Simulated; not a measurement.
## C₂H₃OSi (charge +1): single-point calculation

System: C₂H₃OSi, charge +1.
Method: RHF-CCSD(T), frozen core/def2-TZVPP.

The geometry comes from this level: PBE0-D4/def2-TZVP.

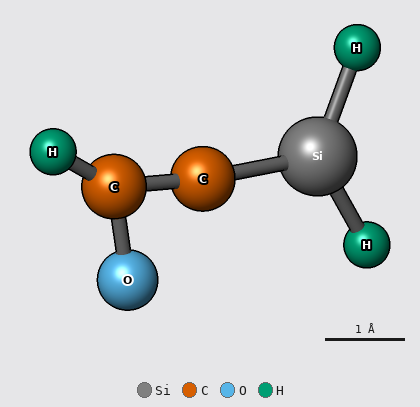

**Figure 1.** The structure as given in the input (ball-and-stick view, seen at a tilt). Bond lengths as drawn: C–C 1.33 Å, C–H 1.09 Å, C–O 1.27 Å, C–Si 1.72 Å and H–Si 1.47 Å.

## Summary

```json
{"quantity": "outcome", "value": "converged"}
{"quantity": "total energy", "value": "−12016.8086 eV"}
{"quantity": "mean-field energy", "value": "−11997.9670 eV"}
{"quantity": "CCSD correlation", "value": "−17.8697 eV"}
{"quantity": "(T) correction", "value": "−0.9719 eV"}
{"quantity": "T1 diagnostic", "value": "0.026"}
{"quantity": "SCF solution under orbital rotations", "value": "stable"}
{"quantity": "hardware", "value": "2 threads of Arm Neoverse V1, 23 GiB of memory available, shared host"}
{"quantity": "wall time", "value": "43 s (CPU time 83 s)"}
{"quantity": "peak memory", "value": "1.6 GiB"}
```

## Input file
```yaml
crystal:
  periodic: [false, false, false]
  atoms:
    - {symbol: Si, position_ang: [-0.573870, 0.677603, -0.086705]}
    - {symbol: C, position_ang: [0.221266, -0.762368, 0.427310]}
    - {symbol: C, position_ang: [0.872459, -1.814694, 0.927647]}
    - {symbol: O, position_ang: [0.411174, -2.256851, -0.170318]}
    - {symbol: H, position_ang: [-1.290518, 0.670594, -1.366867]}
    - {symbol: H, position_ang: [-0.463065, 1.821501, 0.826702]}
    - {symbol: H, position_ang: [1.472968, -2.280351, 1.705012]}
basis:
  gaussian: {orbitals: def2-TZVPP}
total_charge: 1
correlation: {method: ccsd_t}
```

Launch command:
```bash
dft run in.yaml --threads 2 --pin off --events-out ev --progress --plain --max-ram 4352MiB
```

## What the program printed
```
Functional definition: HF
  name "HF"
  cite "Fock, Z. Phys. 61, 126 (1930) doi:10.1007/BF01340294"
  parent pbe
  exchange = exact_x
  correlation = 0
1065 factors; integrals over basis functions are off by at most 8.7e-4 eV
mean field evaluation 1: about -11989.7595 eV, gradient 5.7e1 eV
mean field evaluation 2: about -11990.0688 eV, gradient 5.6e1 eV
mean field evaluation 4: about -11997.6895 eV, gradient 7.9e0 eV
mean field evaluation 8: about -11997.9551 eV, gradient 9.3e-1 eV
mean field evaluation 16: about -11997.9670 eV, gradient 2.9e-6 eV
mean field evaluation 32: about -11997.9664 eV, gradient 3.6e-1 eV
mean field -11997.96699522 eV, -440.9171545602 hartree, gradient 3.3e-6 eV, S^2 0.000000; 1 other end points of the search recorded, 0 dependent functions left out
8 core orbitals not correlated: weight in the atoms' cores, before any rotation towards them, 1.000 or more for the frozen orbitals, at most 0.000 for the correlated occupied ones
reference -11997.96699522 eV, -440.9171545602 hartree; 10, 10 occupied and 159, 159 virtual orbitals, 1065 factors
second order -17.32555161 eV of doubles, -0.00000000 eV of singles
cycle   1  -17.02459137 eV  change    3.0e-1 eV  update   1.5e-1
cycle   2  -17.67214319 eV  change   -6.5e-1 eV  update   6.0e-2
cycle   3  -17.88412014 eV  change   -2.1e-1 eV  update   3.4e-2
cycle   4  -17.87807025 eV  change    6.0e-3 eV  update   1.2e-2
cycle   5  -17.86682481 eV  change    1.1e-2 eV  update   6.3e-3
cycle   6  -17.86971995 eV  change   -2.9e-3 eV  update   2.5e-3
cycle   7  -17.86986370 eV  change   -1.4e-4 eV  update   1.5e-3
cycle   8  -17.86918729 eV  change    6.8e-4 eV  update   7.5e-4
cycle   9  -17.86965994 eV  change   -4.7e-4 eV  update   3.6e-4
cycle  10  -17.86976096 eV  change   -1.0e-4 eV  update   1.7e-4
cycle  11  -17.86963529 eV  change    1.3e-4 eV  update   6.6e-5
cycle  12  -17.86972593 eV  change   -9.1e-5 eV  update   3.0e-5
cycle  13  -17.86970894 eV  change    1.7e-5 eV  update   1.3e-5
```

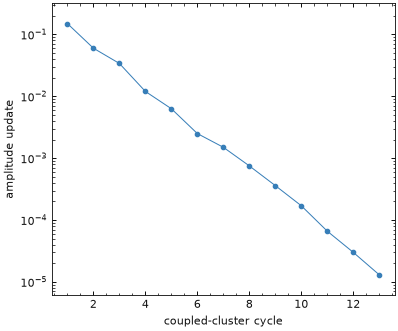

**Figure 2.** Convergence of the coupled-cluster equations: amplitude update against the coupled-cluster cycle. The residual falls at every step.

```
perturbative correction -0.97191593 eV, -0.0357172518 hartree
Total energy: -12016.80862010 eV, -441.6095715031 hartree
```
